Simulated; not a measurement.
# BaTiO3: band edges up the ladder

Aim: the band edges of BaTiO3 at several levels of theory, all at one geometry, and what each level costs.

Computed with an electronic-structure code (DFT PBE+U, scalar-relativistic, plane waves, PAW, unless a step's input says otherwise).

That is the level of the relaxation; later steps name their own.

### Step 1. The structure to begin with

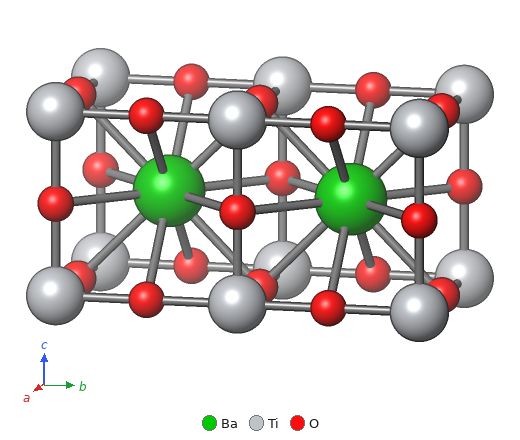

Start, viewed slightly off an axis; barium green, titanium light grey, oxygen red. 1×2×1 cells are drawn. Atoms on the faces are drawn again on the opposite ones.

As a file:

```cif
data_structure
_symmetry_space_group_name_H-M 'P 1'
_symmetry_Int_Tables_number 1
_cell_length_a 4.0060
_cell_length_b 4.0060
_cell_length_c 4.0060
_cell_angle_alpha 90.000
_cell_angle_beta 90.000
_cell_angle_gamma 90.000
_cell_volume 64.29
loop_
_atom_site_label
_atom_site_type_symbol
_atom_site_fract_x
_atom_site_fract_y
_atom_site_fract_z
_atom_site_occupancy
Ba1 Ba 0.50000 0.50000 0.50000 1
Ti1 Ti 0.00000 0.00000 0.00000 1
O1 O 0.50000 0.00000 0.00000 1
O2 O 0.00000 0.50000 0.00000 1
O3 O 0.00000 0.00000 0.50000 1
```

The structure comes from the Crystallography Open Database.

### Step 2. Probe: one point at the start

Input file input.yaml:

```yaml
crystal:
  lattice:
    - [4.006, 0.0, 0.0]
    - [0.0, 4.006, 0.0]
    - [0.0, 0.0, 4.006]
  atoms:
    - { symbol: Ba, position: [0.5, 0.5, 0.5] }
    - { symbol: Ti, position: [0.0, 0.0, 0.0], spin: 1.0 }
    - { symbol: O, position: [0.5, 0.0, 0.0] }
    - { symbol: O, position: [0.0, 0.5, 0.0] }
    - { symbol: O, position: [0.0, 0.0, 0.5] }
basis:
  ecutwfc: 420
kpoints:
  mp_grid: { grid: [4, 4, 4] }
hamiltonian:
  xc: pbe
  hubbard: { sites: [{ species: Ti, l: d, u_eff: 4.0 }] }
scf:
  occupations: { method: gaussian, width: 0.1 }
  lower_state_search: "off"
output:
  forces: true
  stress: true
  eigenvalues: true
  populations: true
magnetization:
  spin_polarized: true
```

Launch:

```sh
$ dft run input.yaml --threads 2 --pin off --max-ram 5120MiB --backend cpu --events-out ev --progress --plain --runs-dir out
```

Log, shortened:

```text
[...]
SCF converged after 15 iterations
Magnetization: 0.0000 μB (20.0000 up, 20.0000 down)
Absolute magnetization: 0.0000 μB (∫|ρ↑−ρ↓|, with the PAW one-centre terms)
Spin contamination: 0.0000 ħ² per cell (⟨S²⟩ above its minimum at these occupations)
Per-site moments (μB) at R_I (Å): [(2.8547113312979353e-8, 1.1684762782412403), (1.3794893777195475e-7, 0.8262375000000001), (-1.9972572129230963e-7, 0.8262375000000001), (-1.9972572152583556e-7, 0.8262375000000001), (-1.9972572116112167e-7, 0.8262375000000001)]
Free energy (F): -10156.088708 eV
[...]
E sigma→0 (E₀):  -10156.088708 eV
Fermi energy:    11.565943 eV
[...]
--- Forces (eV/Å), atoms counted from 1 ---
[...]
  atom   3  O      0.00000000    -0.00000000     0.00000000
  atom   4  O      0.00000000    -0.00000000     0.00000000
  atom   5  O      0.00000000     0.00000000    -0.00000000
[...]
--- Stress (GPa, compression-positive) ---
        2.900637       0.000000       0.000000
        0.000000       2.900637       0.000000
        0.000000       0.000000       2.900637
  P = ⅓ Tr σ = 2.9006 GPa (29.006 kbar)
--- Band table (eV; the first three rows and the last of 20) ---
[... band rows left out ...]
[...]
Occupation matrices written to <dir>
--- Löwdin populations: 5 sites ---
  site symbol       q [e]    m [muB]
     0     Ba      8.2303     0.0000
     1     Ti     10.6125     0.0000
     2      O      6.9265    -0.0000
     3      O      6.9265    -0.0000
     4      O      6.9265    -0.0000
  spilling = 0.009441 (of n_electrons = 40.000000)
```

Wall time 3.5 s (2 threads of Intel Xeon Platinum 8488C (Sapphire Rapids), shared host); peak memory 0.44 GiB.

Site by site:

| atom | Löwdin electrons |
| --- | --- |
| Ba1 | 8.23 |
| Ti2 | 10.61 |
| O3 | 6.93 |
| O4 | 6.93 |
| O5 | 6.93 |

The Löwdin counts miss 0.38 of the 40 electrons, which the atomic orbitals do not span, so they are no charges.

From the probe: pressure 2.9 GPa, largest force 0.00 eV/Å, gap on this mesh 2.24 eV. The gap decides the next run's mesh: 8×8×8 points and a smearing of 0.02 eV.

[end of part 1 of 3]
